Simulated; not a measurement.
**AlN (F-43m): N_i (6-fold void), q = +1**

How does the lattice of AlN (F-43m) respond to N_i (6-fold void) at charge +1, and which states lie at the filling edge? The model is a cell of 54 host atoms with 1 N put in.

Calculated with an electronic-structure code; plane-wave PAW DFT, r2SCAN; relaxation and single points of a defect supercell at fixed charge in a uniform background.

## (1) Starting point

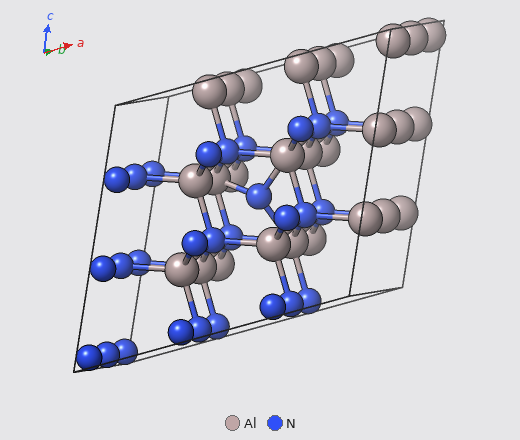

Start, viewed slightly off an axis; aluminium light grey, nitrogen blue. Bonds to atoms that aren't drawn are left out.

The cell holds 55 atoms: 27 Al and 28 N. Cell: a = 9.269 Å, b = 9.269 Å, c = 9.269 Å, α = 60.0°, β = 60.0°, γ = 60.0°. It derives from AlN (space group F-43m). Nearest the centre at fractional (0.875, 0.208, 0.208): N55 at 0.00 Å, N2 at 1.81 Å, Al3 at 1.81 Å, Al7 at 1.81 Å, N44 at 1.81 Å, N40 at 1.81 Å, Al45 at 1.81 Å, N38 at 2.84 Å. The cell carries charge +1.

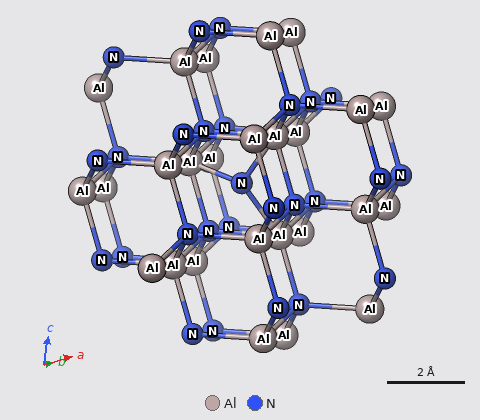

The atoms within 5 Å of the centre.

As a file:

```xyz
55
Lattice="0.0000 6.5542 6.5542 6.5542 0.0000 6.5542 6.5542 6.5542 0.0000" Properties=species:S:1:pos:R:3 pbc="T T T"
Al    0.0000    0.0000    0.0000
N     1.0924    1.0924    1.0924
Al    2.1847    2.1847    0.0000
N     3.2771    3.2771    1.0924
Al    4.3695    4.3695    0.0000
N     5.4618    5.4618    1.0924
Al    2.1847    0.0000    2.1847
N     3.2771    1.0924    3.2771
Al    4.3695    2.1847    2.1847
N     5.4618    3.2771    3.2771
Al    6.5542    4.3695    2.1847
N     7.6466    5.4618    3.2771
Al    4.3695    0.0000    4.3695
N     5.4618    1.0924    5.4618
Al    6.5542    2.1847    4.3695
N     7.6466    3.2771    5.4618
Al    8.7389    4.3695    4.3695
N     9.8313    5.4618    5.4618
Al    0.0000    2.1847    2.1847
N     1.0924    3.2771    3.2771
Al    2.1847    4.3695    2.1847
N     3.2771    5.4618    3.2771
Al    4.3695    6.5542    2.1847
N     5.4618    7.6466    3.2771
Al    2.1847    2.1847    4.3695
N     3.2771    3.2771    5.4618
Al    4.3695    4.3695    4.3695
N     5.4618    5.4618    5.4618
Al    6.5542    6.5542    4.3695
N     7.6466    7.6466    5.4618
Al    4.3695    2.1847    6.5542
N     5.4618    3.2771    7.6466
Al    6.5542    4.3695    6.5542
N     7.6466    5.4618    7.6466
Al    8.7389    6.5542    6.5542
N     9.8313    7.6466    7.6466
Al    0.0000    4.3695    4.3695
N     1.0924    5.4618    5.4618
Al    2.1847    6.5542    4.3695
N     3.2771    7.6466    5.4618
Al    4.3695    8.7389    4.3695
N     5.4618    9.8313    5.4618
Al    2.1847    4.3695    6.5542
N     3.2771    5.4618    7.6466
Al    4.3695    6.5542    6.5542
N     5.4618    7.6466    7.6466
Al    6.5542    8.7389    6.5542
N     7.6466    9.8313    7.6466
Al    4.3695    4.3695    8.7389
N     5.4618    5.4618    9.8313
Al    6.5542    6.5542    8.7389
N     7.6466    7.6466    9.8313
Al    8.7389    8.7389    8.7389
N     9.8313    9.8313    9.8313
N     2.7309    7.1004    7.1004
```

The host's dielectric constants go in as inputs: 4.64 for the electrons alone, 8.51 with the ions, computed on the host (DFPT, PBEsol, on the r2SCAN cell), and a cell off the functional's own equilibrium shifts the ionic part.

The cell's shortest repeat is 9.3 Å.

## (2) Relaxation, r2SCAN

Random displacements of about 0.05 Å break the site symmetry at the start, so that the relaxation can reach a distorted minimum if there is one. Forces are taken at one point at (¼, ¼, ¼). The cell holds 1 electron fewer than the neutral one, with a uniform background that keeps it neutral on the whole.

The input, qp1.relax/input.yaml:

```yaml
crystal:
  lattice:
    - [0.0, 6.55418986, 6.55418986]
    - [6.55418986, 0.0, 6.55418986]
    - [6.55418986, 6.55418986, 0.0]
  atoms:
    - { symbol: Al, position: [0.0, 0.0, 0.0] }
    - { symbol: "N", position: [0.08333333, 0.08333333, 0.08333333] }
    - { symbol: Al, position: [0.0, 0.0, 0.33333333] }
    - { symbol: "N", position: [0.08333333, 0.08333333, 0.41666667] }
    - { symbol: Al, position: [0.0, 0.0, 0.66666667] }
    - { symbol: "N", position: [0.08333333, 0.08333333, 0.75] }
    - { symbol: Al, position: [0.0, 0.33333333, 0.0] }
    - { symbol: "N", position: [0.08333333, 0.41666667, 0.08333333] }
    - { symbol: Al, position: [0.0, 0.33333333, 0.33333333] }
    - { symbol: "N", position: [0.08333333, 0.41666667, 0.41666667] }
    - { symbol: Al, position: [0.0, 0.33333333, 0.66666667] }
    - { symbol: "N", position: [0.08333333, 0.41666667, 0.75] }
    - { symbol: Al, position: [0.0, 0.66666667, 0.0] }
    - { symbol: "N", position: [0.08333333, 0.75, 0.08333333] }
    - { symbol: Al, position: [0.0, 0.66666667, 0.33333333] }
    - { symbol: "N", position: [0.08333333, 0.75, 0.41666667] }
    - { symbol: Al, position: [0.0, 0.66666667, 0.66666667] }
    - { symbol: "N", position: [0.08333333, 0.75, 0.75] }
    - { symbol: Al, position: [0.33333333, 0.0, 0.0] }
    - { symbol: "N", position: [0.41666667, 0.08333333, 0.08333333] }
    - { symbol: Al, position: [0.33333333, 0.0, 0.33333333] }
    - { symbol: "N", position: [0.41666667, 0.08333333, 0.41666667] }
    - { symbol: Al, position: [0.33333333, 0.0, 0.66666667] }
    - { symbol: "N", position: [0.41666667, 0.08333333, 0.75] }
    - { symbol: Al, position: [0.33333333, 0.33333333, 0.0] }
    - { symbol: "N", position: [0.41666667, 0.41666667, 0.08333333] }
    - { symbol: Al, position: [0.33333333, 0.33333333, 0.33333333] }
    - { symbol: "N", position: [0.41666667, 0.41666667, 0.41666667] }
    - { symbol: Al, position: [0.33333333, 0.33333333, 0.66666667] }
    - { symbol: "N", position: [0.41666667, 0.41666667, 0.75] }
    - { symbol: Al, position: [0.33333333, 0.66666667, 0.0] }
    - { symbol: "N", position: [0.41666667, 0.75, 0.08333333] }
    - { symbol: Al, position: [0.33333333, 0.66666667, 0.33333333] }
    - { symbol: "N", position: [0.41666667, 0.75, 0.41666667] }
    - { symbol: Al, position: [0.33333333, 0.66666667, 0.66666667] }
    - { symbol: "N", position: [0.41666667, 0.75, 0.75] }
    - { symbol: Al, position: [0.66666667, 0.0, 0.0] }
    - { symbol: "N", position: [0.75, 0.08333333, 0.08333333] }
    - { symbol: Al, position: [0.66666667, 0.0, 0.33333333] }
    - { symbol: "N", position: [0.75, 0.08333333, 0.41666667] }
    - { symbol: Al, position: [0.66666667, 0.0, 0.66666667] }
    - { symbol: "N", position: [0.75, 0.08333333, 0.75] }
    - { symbol: Al, position: [0.66666667, 0.33333333, 0.0] }
    - { symbol: "N", position: [0.75, 0.41666667, 0.08333333] }
    - { symbol: Al, position: [0.66666667, 0.33333333, 0.33333333] }
    - { symbol: "N", position: [0.75, 0.41666667, 0.41666667] }
    - { symbol: Al, position: [0.66666667, 0.33333333, 0.66666667] }
    - { symbol: "N", position: [0.75, 0.41666667, 0.75] }
    - { symbol: Al, position: [0.66666667, 0.66666667, 0.0] }
    - { symbol: "N", position: [0.75, 0.75, 0.08333333] }
    - { symbol: Al, position: [0.66666667, 0.66666667, 0.33333333] }
    - { symbol: "N", position: [0.75, 0.75, 0.41666667] }
    - { symbol: Al, position: [0.66666667, 0.66666667, 0.66666667] }
    - { symbol: "N", position: [0.75, 0.75, 0.75] }
    - { symbol: "N", position: [0.875, 0.208333, 0.208333] }
  host:
    repeats: [3, 3, 3]
    atoms:
      - { symbol: Al, position: [0.0, 0.0, 0.0] }
      - { symbol: "N", position: [0.25, 0.25, 0.25] }
total_charge: 1
basis:
  ecutwfc: 500
  xc_grid: 2
hamiltonian:
  xc: r2scan
  pseudopotentials: { kind: paw, paw: { folder: soft_1 } }
kpoints:
  mp_grid: { grid: [1, 1, 1], shift: [0.25, 0.25, 0.25] }
scf:
  occupations: { method: fixed }
  max_iter: 100
output:
  forces: true
  charged_corrections:
    epsilon: 4.64
    static_epsilon: 8.51
    defect_position: [0.875, 0.208333, 0.208333]
relax:
  f_tol: 0.02
  max_steps: 80
  random_displacement: { amplitude: 0.05, seed: 8681 }
checkpoint:
  write: "../qp1.relax.run"
  compress: false
  write_wavefunctions: true
  write_every: 100000
```

The run is started by

```console
$ dft run input.yaml --threads 4 --pin off --max-ram 7536MiB --backend cpu --events-out ev --progress --plain --runs-dir out
```

Numbers of over 12 decimals in the logs are rounded to 6 here.

The log of the run:

```text
[... repeated set-up lines and file paths are left out, and long positions are rounded to six places ...]
Engine: dft, x86_64-unknown-linux-gnu
Pseudopotentials: kind: paw
Pseudopotential: Al, paw, valence charge 3, recommended cutoff 500 eV (meta_gga), soft_1/Al.paw
Pseudopotential: N, paw, valence charge 5, recommended cutoff 500 eV (meta_gga), soft_1/N.paw
Functional definition: r2SCAN
  parameter k0 = 0.174
  parameter k1 = 0.065
  parameter a1 = 4.9479
  exchange = r2scan_x(k0 = k0, k1 = k1, a1 = a1)
  correlation = r2scan_c
Crystal: 55 atoms, lattice volume = 563.102 Å³
Basis set: ecut = 500 eV, 14331 PW (Γ), exchange–correlation on 144×144×144 points (8 copies of the dense FFT grid, shifted against one another)
Bands: 165, of which v1, the nominal top of the filled ones, is band 110 counted from 1 (109 counted from 0)
Symmetry: 1 space group operations
k-points: 1
Non-local potential: Al, projectors of the file, l = 0: 2, l = 1: 2, l = 2: 1
Non-local potential: N, projectors of the file, l = 0: 2, l = 1: 2, l = 2: 1
PAW form: soft (Blöchl's): semilocal exchange-correlation on the pseudo side does not see the compensation charge
PAW frozen core: Al, regenerated for the run's functional (the file was generated under x = pbe(κ = 0.804, μ = 0.219515), c = pbe(β = 0.066725))
PAW frozen core: N, regenerated for the run's functional (the file was generated under x = pbe(κ = 0.804, μ = 0.219515), c = pbe(β = 0.066725))
PAW one-centre angular grid: Al, 302 points (default); XC on 160 Gauss nodes
PAW one-centre angular grid: N, 302 points (default); XC on 160 Gauss nodes
Initial density: superposition of atomic densities (chi_scale 0.1, normalization cell, long waves kept (reshape's long-wave potential 0.17 eV rms))
Initial wavefunctions: pseudopotential atomic-orbital guess
Functional: x = r2scan, c = r2scan; τ floored in thin density (d = 2e-4 eV/Å³)
SCF iter   1: F=—  HF=-25479.341913 eV  |F-HF|=—  |Δ(HF+E_count)|=         —  Δρ=1.42e-1  dr2=1.39e2  dr2_τ=1.53e1  ethr=3.10e-3  ⟨swp⟩=5.0  Hψ=534  notcnv=0  defer=53
preconditioner: auto → Resta (q_TF=auto, 2.333 Å⁻¹)  ε∞=3.3  [insulator: Δε(μ)=1.296 eV  Ē_g=15.288 eV  n_scr=112 (ndim 8)  ℏωp=23.2 eV  f_vac=0.000  ε∞_Penn≈3.3]
SCF iter   2: F=—  HF=-25445.084331 eV  |F-HF|=—  |Δ(HF+E_count)|=    3.43e1  Δρ=4.98e-2  dr2=9.78e0  dr2_τ=3.13e0  ethr=3.10e-3  ⟨swp⟩=3.0  Hψ=327  notcnv=0  defer=53
SCF iter   3: F=—  HF=-25447.434992 eV  |F-HF|=—  |Δ(HF+E_count)|=    2.35e0  Δρ=2.53e-2  dr2=2.43e0  dr2_τ=1.62e-1  ethr=3.10e-3  ⟨swp⟩=2.0  Hψ=258  notcnv=0  defer=53
SCF iter   4: F=—  HF=-25447.850256 eV  |F-HF|=—  |Δ(HF+E_count)|=   4.15e-1  Δρ=1.19e-2  dr2=9.78e-1  dr2_τ=1.41e-1  ethr=1.11e-3  ⟨swp⟩=3.0  Hψ=230  notcnv=0  defer=53
SCF iter   5: F=—  HF=-25447.681411 eV  |F-HF|=—  |Δ(HF+E_count)|=   1.69e-1  Δρ=2.44e-3  dr2=3.35e-2  dr2_τ=3.65e-3  ethr=4.45e-4  ⟨swp⟩=3.0  Hψ=287  notcnv=0  defer=53
SCF iter   6: F=—  HF=-25447.681496 eV  |F-HF|=—  |Δ(HF+E_count)|=   8.48e-5  Δρ=1.45e-3  dr2=1.23e-2  dr2_τ=1.45e-3  ethr=1.52e-5  ⟨swp⟩=3.0  Hψ=229  notcnv=0  defer=53
SCF iter   7: F=—  HF=-25447.681034 eV  |F-HF|=—  |Δ(HF+E_count)|=   4.62e-4  Δρ=4.18e-4  dr2=9.19e-4  dr2_τ=6.59e-5  ethr=5.59e-6  ⟨swp⟩=2.0  Hψ=201  notcnv=0  defer=53
SCF iter   8: F=—  HF=-25447.680942 eV  |F-HF|=—  |Δ(HF+E_count)|=   9.18e-5  Δρ=1.24e-4  dr2=9.38e-5  dr2_τ=7.76e-6  ethr=4.18e-7  ⟨swp⟩=2.0  Hψ=246  notcnv=0  defer=53
SCF iter   9: F=—  HF=-25447.680953 eV  |F-HF|=—  |Δ(HF+E_count)|=   1.06e-5  Δρ=4.90e-5  dr2=1.51e-5  dr2_τ=1.94e-6  ethr=4.26e-8  ⟨swp⟩=2.0  Hψ=225  notcnv=0  defer=53
SCF iter  10: F=-25447.680951 eV  HF=-25447.680951 eV  |F-HF|=1.77e-8  |Δ(HF+E_count)|=   1.41e-6  Δρ=1.60e-5  dr2=9.48e-7  dr2_τ=1.26e-7  ethr=4.55e-9  ⟨swp⟩=4.0  Hψ=390  notcnv=0
SCF 1 converged in 10 iterations: F = -25447.680951 eV  dr2 = 9.48e-7
  greatest PAW one-centre occupation: 0.892 electrons in one spin orbital (limit 2), on the N atom at site 54 (counted from 0), in its partial waves of l = 0
relax step   1: F+E_penalty+E_count = -25447.68095124 eV  Δ(F+E_penalty+E_count) = +0.000e0 eV  max|allowed force component| = 7.543e0 eV/Å  Δτ_max = 0.0000 Å  (10 SCF iters, dr2 threshold 1.00e-5 eV, accepted)
[... the SCF cycles and remarks between the steps are left out from here to the last step ...]
relax step   2: F+E_penalty+E_count = -25449.95698442 eV  Δ(F+E_penalty+E_count) = -2.276e0 eV  max|allowed force component| = 4.377e0 eV/Å  Δτ_max = 0.0884 Å  (7 SCF iters, dr2 threshold 1.00e-4 eV, accepted)
relax step   3: F+E_penalty+E_count = -25450.95353388 eV  Δ(F+E_penalty+E_count) = -9.965e-1 eV  max|allowed force component| = 1.309e0 eV/Å  Δτ_max = 0.2000 Å  (6 SCF iters, dr2 threshold 1.00e-4 eV, accepted)
relax step   4: F+E_penalty+E_count = -25451.38301525 eV  Δ(F+E_penalty+E_count) = -4.295e-1 eV  max|allowed force component| = 1.597e0 eV/Å  Δτ_max = 0.2000 Å  (7 SCF iters, dr2 threshold 1.00e-4 eV, accepted)
relax step   5: F+E_penalty+E_count = -25451.48389112 eV  Δ(F+E_penalty+E_count) = -1.009e-1 eV  max|allowed force component| = 1.500e0 eV/Å  Δτ_max = 0.1421 Å  (7 SCF iters, dr2 threshold 1.00e-4 eV, accepted)
relax step   6: F+E_penalty+E_count = -25451.92392878 eV  Δ(F+E_penalty+E_count) = -4.400e-1 eV  max|allowed force component| = 7.380e-1 eV/Å  Δτ_max = 0.2000 Å  (7 SCF iters, dr2 threshold 1.00e-4 eV, accepted)
relax step   7: F+E_penalty+E_count = -25452.26449566 eV  Δ(F+E_penalty+E_count) = -3.406e-1 eV  max|allowed force component| = 9.422e-1 eV/Å  Δτ_max = 0.1954 Å  (7 SCF iters, dr2 threshold 1.00e-4 eV, accepted)
relax step   8: F+E_penalty+E_count = -25452.58584531 eV  Δ(F+E_penalty+E_count) = -3.213e-1 eV  max|allowed force component| = 1.074e0 eV/Å  Δτ_max = 0.1951 Å  (7 SCF iters, dr2 threshold 1.00e-4 eV, accepted)
relax step   9: F+E_penalty+E_count = -25452.88071951 eV  Δ(F+E_penalty+E_count) = -2.949e-1 eV  max|allowed force component| = 1.221e0 eV/Å  Δτ_max = 0.2000 Å  (7 SCF iters, dr2 threshold 1.00e-4 eV, accepted)
relax step  10: F+E_penalty+E_count = -25453.08292987 eV  Δ(F+E_penalty+E_count) = -2.022e-1 eV  max|allowed force component| = 7.142e-1 eV/Å  Δτ_max = 0.2000 Å  (7 SCF iters, dr2 threshold 1.00e-4 eV, accepted)
relax step  11: F+E_penalty+E_count = -25453.18002819 eV  Δ(F+E_penalty+E_count) = -9.710e-2 eV  max|allowed force component| = 6.926e-1 eV/Å  Δτ_max = 0.1135 Å  (7 SCF iters, dr2 threshold 1.00e-4 eV, accepted)
relax step  12: F+E_penalty+E_count = -25453.33075277 eV  Δ(F+E_penalty+E_count) = -1.507e-1 eV  max|allowed force component| = 8.406e-1 eV/Å  Δτ_max = 0.2000 Å  (6 SCF iters, dr2 threshold 1.00e-4 eV, accepted)
relax step  13: F+E_penalty+E_count = -25453.37626322 eV  Δ(F+E_penalty+E_count) = -4.551e-2 eV  max|allowed force component| = 3.068e-1 eV/Å  Δτ_max = 0.0678 Å  (6 SCF iters, dr2 threshold 1.00e-4 eV, accepted)
relax step  14: F+E_penalty+E_count = -25453.37578472 eV  Δ(F+E_penalty+E_count) = +4.785e-4 eV  max|allowed force component| = 4.832e-1 eV/Å  Δτ_max = 0.1128 Å  (6 SCF iters, dr2 threshold 1.25e-5 eV, rejected (line search))
relax step  15: F+E_penalty+E_count = -25453.41552816 eV  Δ(F+E_penalty+E_count) = -3.926e-2 eV  max|allowed force component| = 1.702e-1 eV/Å  Δτ_max = 0.0549 Å  (8 SCF iters, accepted)
relax step  16: F+E_penalty+E_count = -25453.41751627 eV  Δ(F+E_penalty+E_count) = -1.988e-3 eV  max|allowed force component| = 5.540e-2 eV/Å  Δτ_max = 0.0213 Å  (5 SCF iters, dr2 threshold 3.86e-6 eV, accepted)
relax step  17: F+E_penalty+E_count = -25453.41815550 eV  Δ(F+E_penalty+E_count) = -6.392e-4 eV  max|allowed force component| = 4.359e-2 eV/Å  Δτ_max = 0.0077 Å  (6 SCF iters, accepted)
SCF iter   1: F=—  HF=-25453.418507 eV  |F-HF|=—  |Δ(HF+E_count)|=         —  Δρ=1.93e-4  dr2=1.11e-4  dr2_τ=3.30e-4  ethr=5.97e-7  ⟨swp⟩=4.0  Hψ=327  notcnv=0  defer=53
SCF iter   2: F=—  HF=-25453.418508 eV  |F-HF|=—  |Δ(HF+E_count)|=   1.04e-6  Δρ=9.96e-5  dr2=2.94e-5  dr2_τ=1.22e-6  ethr=5.05e-8  ⟨swp⟩=2.0  Hψ=283  notcnv=0  defer=50
SCF iter   3: F=—  HF=-25453.418266 eV  |F-HF|=—  |Δ(HF+E_count)|=   2.42e-4  Δρ=3.01e-5  dr2=4.95e-6  dr2_τ=9.09e-7  ethr=1.34e-8  ⟨swp⟩=2.0  Hψ=225  notcnv=0  defer=50
SCF iter   4: F=—  HF=-25453.418266 eV  |F-HF|=—  |Δ(HF+E_count)|=   6.54e-7  Δρ=8.11e-6  dr2=2.25e-7  dr2_τ=2.16e-8  ethr=2.25e-9  ⟨swp⟩=2.0  Hψ=225  notcnv=0  defer=50
SCF iter   5: F=-25453.418266 eV  HF=-25453.418266 eV  |F-HF|=1.50e-8  |Δ(HF+E_count)|=   7.85e-8  Δρ=2.54e-6  dr2=3.50e-8  dr2_τ=5.91e-9  ethr=4.55e-11  ⟨swp⟩=4.0  Hψ=472  notcnv=0
SCF 18 converged in 5 iterations: F = -25453.418266 eV  dr2 = 3.50e-8
relax step  18: F+E_penalty+E_count = -25453.41826579 eV  Δ(F+E_penalty+E_count) = -1.103e-4 eV  max|allowed force component| = 8.639e-3 eV/Å  Δτ_max = 0.0027 Å  (5 SCF iters, accepted)
NSCF: frozen V_eff on 1 k-points
the band table was solved once a step of the walk had ended and its energy, with any forces and stress, was formed, with the checks that follow a solve (970 applications of the Hamiltonian). They found nothing against the state; [...]
iter 1 solved again at ethr=1.58e-11 eV; its pass at ethr=3.10e-3 eV (dr2=3.48e-8 eV) is discarded
SCF iter   1: F=—  HF=-25453.418266 eV  |F-HF|=—  |Δ(HF+E_count)|=         —  Δρ=2.54e-6  dr2=3.50e-8  dr2_τ=5.91e-9  ethr=1.58e-11  ⟨swp⟩=1.0  Hψ=459  notcnv=0
SCF iter   2: F=-25453.418266 eV  HF=-25453.418266 eV  |F-HF|=1.73e-9  |Δ(HF+E_count)|=   2.95e-9  Δρ=1.02e-6  dr2=5.50e-9  dr2_τ=8.77e-10  ethr=1.58e-11  ⟨swp⟩=3.0  Hψ=389  notcnv=0
SCF 19 converged in 2 iterations: F = -25453.418266 eV  dr2 = 5.50e-9
NSCF: frozen V_eff on 1 k-points
the band table was solved once a step of the walk had ended and its energy, with any forces and stress, was formed, with the checks that follow a solve (655 applications of the Hamiltonian). They found nothing against the state; [...]
SCF converged after 2 iterations
Free energy (F): -25453.418266 eV
Harris-Foulkes:  -25453.418266 eV  (|F-HF|=1.73e-9)
Internal energy: -25453.418266 eV  (E = F + TS)
E sigma→0 (E₀):  -25453.418266 eV
Fermi energy:    7.756802 eV
--- Per-component energies (eV) ---
  E_band       = 317.460442
  E_kinetic    = 4396.111552
  E_local      = -5955.975784  (includes V_loc(G=0)·N_el)
  E_nonlocal   = 1213.412694
  E_hartree    = 2216.244942
  E_xc         = -2651.441549
  E_vxc        = -3255.586323  (∫ρ·V_xc dr)
  E_paw        = -16465.916875  (= ΣΔE_a)
  E_vpaw       = -687.167218  (= ΣTr[D̂ρ^β])
  E_aug_tail   = -0.000124  (compensation charges beyond the density's cutoff)
  E_vtau       = 174.175511  (kinetic-family band-sum trace: ∫τ·v_τ [+ j·A + Jᵃ·Aᵃ] dr)
  E_ewald      = -8203.402388
  E_core_change = -2.450733  (= ΣΔE_core)
  E_smearing   = -0.000000  (= −TS)
  E_closure    = -0.000000  (closes the sum)
  E_deformation_potential = 17.392568  (in the stress; not in F)
  Σ components = -25453.418266   (vs F -25453.418266, Δ=0.00e0)
--- Forces (eV/Å), atoms counted from 1 ---
  atom   1  Al     0.00066559     0.00213565     0.00147218
  atom   2  N     -0.00201608     0.00112860    -0.00066215
  atom   3  Al     0.00012972    -0.00259391     0.00350961
  [... 3 atoms left out ...]
  atom   7  Al    -0.00515003    -0.00182133     0.00228540
  [... 30 atoms left out ...]
  atom  38  N      0.00175106    -0.00074242     0.00217547
  atom  39  Al    -0.00002615    -0.00101271    -0.00031887
  atom  40  N      0.00024501    -0.00032682    -0.00113033
  [... 3 atoms left out ...]
  atom  44  N     -0.00092804     0.00518329     0.00910809
  atom  45  Al     0.00159917     0.00046726    -0.00233775
  [... 9 atoms left out ...]
  atom  55  N      0.00644955     0.00111965    -0.00710985
  max |Σ_I F_I| component: 2.57e-2 eV/Å
--- Charged-cell corrections in eV (Makov–Payne, q = +1.000 e, ε = 8.510) ---
  F (periodic)     = -25453.418266  (uncorrected; the corrections below are reported, never added to it)
  E_corr1          = +0.295917  (monopole, q²α_M/2εL)
  F Makov-Payne    = -25453.122349  (F + E_corr1; no measured alignment; for a localised charge, not one spread in a band: unchecked)
  no potential alignment in this run, which stands beside a crystal: run the host's input off dft write-host-input, and read the two finished runs by dft place-levels (neither reads a slab, a wire or a sheet, whose cell leaves a vacuum)
--- Band table (eV) ---
  k-point 0: bands = ["-14.6634", "-8.7241", "-8.0440", "-7.7467", [... 157 left out ...] "18.3731", "18.6772", "18.7688", "18.9566"]
--- Relaxed structure (18 steps of the walk, 17 accepted, 0 SCFs on fresh bases) ---
  F+E_penalty+E_count = -25453.41826579 eV   max|allowed force component| = 8.639e-3 eV/Å
  atoms:
    - { symbol: Al, position: [0.003716, -0.002557, -0.002137] }
    - { symbol: N, position: [0.096422, 0.070020, 0.081984] }
    - { symbol: Al, position: [-0.000229, -0.000886, 0.332720] }
    [... 3 atoms left out ...]
    - { symbol: Al, position: [0.061157, 0.309425, -0.021178] }
    [... 30 atoms left out ...]
    - { symbol: N, position: [0.752151, 0.085635, 0.083145] }
    - { symbol: Al, position: [0.665468, -0.001575, 0.335164] }
    - { symbol: N, position: [0.748579, 0.078280, 0.420948] }
    [... 3 atoms left out ...]
    - { symbol: N, position: [0.686635, 0.444446, 0.106575] }
    - { symbol: Al, position: [0.659048, 0.325378, 0.355835] }
    [... 9 atoms left out ...]
    - { symbol: N, position: [0.838274, 0.347911, 0.123579] }
```

Wall time 3.1 min (4 threads of Intel Xeon Platinum 8259CL at 2.50GHz (Skylake/Cascade Lake), shared host); peak memory 1.3 GiB; 11 min of CPU time.

(Part 1 of 2 ends here.)

[Logs are printed without paths, hosts, clocks, repeated set-up lines and the standing remarks that a program may print on its own settings, such as how far it seeks lower states.]

[Hosts, paths, dates, database ids (printed as entryN), source tags and the programs' standing remarks are cut or masked in the printed files.]

[A defect's name tells the site on which it was built; relaxed atoms can leave that site.]

[For some hosts the program warned that the k-mesh of the response run may be too coarse for force constants and the static dielectric constant; such warnings are not shown here.]
